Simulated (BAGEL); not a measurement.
# PBE0/def2-TZVPP (density fitting with qzvpp-jkfit) run of H2CO (formaldehyde)

What is the energy change on altering one bond length of H2CO (formaldehyde) at PBE0/def2-TZVPP (density fitting with qzvpp-jkfit)? 

The results are computed with BAGEL 1.2.2.

15 further runs of the same task are left out: 15 set aside as unsound or not needed.

**What was measured.**

NIST CCCBDB quotes, for the gas: dipole moment 2.33 D.

The runs below are set against these values where they give the same quantity.

### Step 1. The system as given

The species is H2CO (4 atoms), meant as a singlet with charge 0. SMILES: `C=O`. The coordinates come from a PBE0-D4/def2-TZVP relaxation.

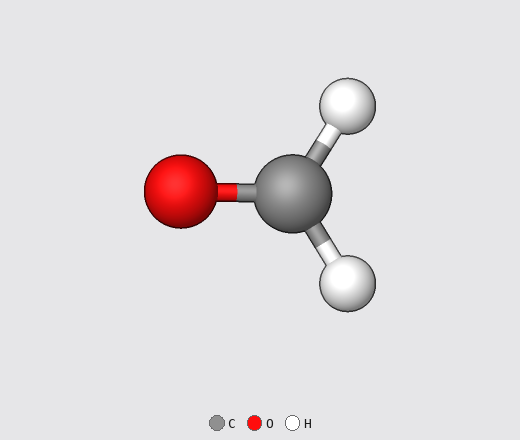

Viewed from a chosen angle; carbon grey, oxygen red, hydrogen white.

### Step 2. The energy at PBE0/def2-TZVPP (density fitting with qzvpp-jkfit)

File dft.json:

```json
{ "bagel" : [

{
  "title" : "molecule",
  "basis" : "tzvpp",
  "df_basis" : "qzvpp-jkfit",
  "angstrom" : true,
  "geometry" : [
    { "atom" : "C", "xyz" : [   -0.002800,   -0.002200,   -0.003300 ] },
    { "atom" : "O", "xyz" : [    0.692000,    0.544400,    0.801300 ] },
    { "atom" : "H", "xyz" : [   -0.544800,    0.559700,   -0.790500 ] },
    { "atom" : "H", "xyz" : [   -0.144300,   -1.101900,   -0.007500 ] }
  ]
},
{ "title" : "ks", "xc_func" : "pbe0" },
{ "title" : "print", "file" : "orbitals.molden", "orbitals" : true }

]}
```

Launch:

```
BAGEL_NUM_THREADS=1 BAGEL dft.json > dft.out
```

Output:

```text
* using 1 threads per process

  ===============================================================
  ===============================================================

  *** Geometry ***

  { "atom" : "C", "xyz" : [     -0.005291,     -0.004157,     -0.006236 ] },
  { "atom" : "O", "xyz" : [      1.307690,      1.028767,      1.514238 ] },
  { "atom" : "H", "xyz" : [     -1.029523,      1.057680,     -1.493829 ] },
  { "atom" : "H", "xyz" : [     -0.272687,     -2.082289,     -0.014173 ] },

  Number of auxiliary basis functions:      188

  Since a DF basis is specified, we compute 2- and 3-index integrals:
    o Being stored without compression. Storage requirement is 0.012 GB

  Number of basis functions:       90
  Number of electrons      :       16

    * METHOD: MOLECULE                             0.04

  *** Kohn-Sham DFT ***

    * Removing 5210 points whose weight is below 1.00e-10
    * Grid points: 54414

  === Nuclear Repulsion ===
    31.4580731864

       - DIIS with orbital gradients will be used.

  === KS iteration (pbe0 / tzvpp) ===
      0        -94.31687156          0.18018541           0.25
      1        -93.47268123          0.14268835           0.22
      2        -98.12401993          0.21067316           0.24
      3       -110.02300776          0.12792118           0.26
      4       -111.95437533          0.09673555           0.23
      5       -113.64651808          0.05652637           0.22
      6       -113.70908065          0.05290860           0.23
      7       -114.34499200          0.01906298           0.22
      8       -114.41918394          0.00075857           0.22
      9       -114.41932565          0.00033788           0.23
     10       -114.41934715          0.00005662           0.22
     11       -114.41934783          0.00000704           0.23
     12       -114.41934784          0.00000061           0.23
     13       -114.41934784          0.00000012           0.21
     14       -114.41934784          0.00000002           0.19
     15       -114.41934784          0.00000001           0.14
    * SCF iteration converged.

    * Permanent dipole moment:
           (    0.527887,     0.415242,     0.611303) a.u.

    * METHOD: KS                                   3.86

    * METHOD: PRINT                                0.01

  ===============================================================
```

Wall time 4.2 s (1 thread of Intel Xeon 6975P-C (Granite Rapids), shared host); peak memory 0.24 GiB.

### Step 3. The distorted shape, same level

File input.json:

```json
{ "bagel" : [

{
  "title" : "molecule",
  "basis" : "tzvpp",
  "df_basis" : "qzvpp-jkfit",
  "angstrom" : "true",
  "geometry" : [
    { "atom" : "C", "xyz" : [    0.159805,   -0.170776,    0.232868 ] },
    { "atom" : "O", "xyz" : [    0.854605,    0.375824,    1.037468 ] },
    { "atom" : "H", "xyz" : [   -0.544800,    0.559700,   -0.790500 ] },
    { "atom" : "H", "xyz" : [    0.018305,   -1.270476,    0.228668 ] }
  ]
},
{
  "title" : "ks",
  "xc_func" : "pbe0"
},
{
  "title" : "print",
  "file" : "orbitals.molden",
  "orbitals" : "true"
}

]}
```

Launch:

```
BAGEL_NUM_THREADS=1 BAGEL input.json > input.out
```

Output:

```text
* using 1 threads per process

  ===============================================================
  ===============================================================

  *** Geometry ***

  { "atom" : "C", "xyz" : [      0.301988,     -0.322720,      0.440057 ] },
  { "atom" : "O", "xyz" : [      1.614969,      0.710204,      1.960530 ] },
  { "atom" : "H", "xyz" : [     -1.029523,      1.057680,     -1.493829 ] },
  { "atom" : "H", "xyz" : [      0.034591,     -2.400852,      0.432120 ] },

  Number of auxiliary basis functions:      188

  Since a DF basis is specified, we compute 2- and 3-index integrals:
    o Being stored without compression. Storage requirement is 0.012 GB

  Number of basis functions:       90
  Number of electrons      :       16

    * METHOD: MOLECULE                             0.04

  *** Kohn-Sham DFT ***

    * Removing 4841 points whose weight is below 1.00e-10
    * Grid points: 54783

  === Nuclear Repulsion ===
    30.4926835774

       - DIIS with orbital gradients will be used.

  === KS iteration (pbe0 / tzvpp) ===
      0        -94.33477509          0.17730246           0.13
      1        -93.07067898          0.13324040           0.13
      2        -98.17794727          0.19254118           0.13
      3       -109.90454133          0.12124448           0.14
      4       -112.43642755          0.08134831           0.15
      5       -113.73796334          0.04899014           0.19
      6       -114.24680295          0.02289329           0.19
      7       -114.36504405          0.01000543           0.18
      8       -114.38350359          0.00330707           0.19
      9       -114.38584341          0.00028547           0.19
     10       -114.38585832          0.00008116           0.19
     11       -114.38585975          0.00001236           0.19
     12       -114.38585978          0.00000177           0.18
     13       -114.38585978          0.00000026           0.19
     14       -114.38585978          0.00000007           0.19
     15       -114.38585978          0.00000003           0.19
     16       -114.38585978          0.00000000           0.19
    * SCF iteration converged.

    * Permanent dipole moment:
           (    0.408323,     0.519264,     0.440858) a.u.

    * METHOD: KS                                   3.18

    * METHOD: PRINT                                0.01

  ===============================================================
```

It took 3.6 s on 1 thread of Intel Xeon 6975P-C (Granite Rapids), shared host; peak memory 0.24 GiB.

### Step 4. Results

At PBE0/def2-TZVPP (density fitting with qzvpp-jkfit):

```
                                                         quantity          value
                                        first shape: total energy  -114.41935 Eh
                                       first shape: dipole moment         2.31 D
                                         first shape: HOMO energy       -7.82 eV
                                         first shape: LUMO energy       -1.25 eV
                                       first shape: HOMO–LUMO gap        6.56 eV
                                    distorted shape: total energy  -114.38586 Eh
                                   distorted shape: dipole moment         2.02 D
                                     distorted shape: HOMO energy       -7.82 eV
                                     distorted shape: LUMO energy       -1.35 eV
                                   distorted shape: HOMO–LUMO gap        6.47 eV
energy change with the C1–H3 bond stretched from 1.109 to 1.441 Å       0.911 eV
```

In words: With the C1–H3 bond stretched from 1.109 to 1.441 Å the energy rises by 0.91 eV (87.9 kJ/mol). The measured dipole moment is 2.33 D (NIST CCCBDB); the computed value is 0.02 D (0.9 %) too low.
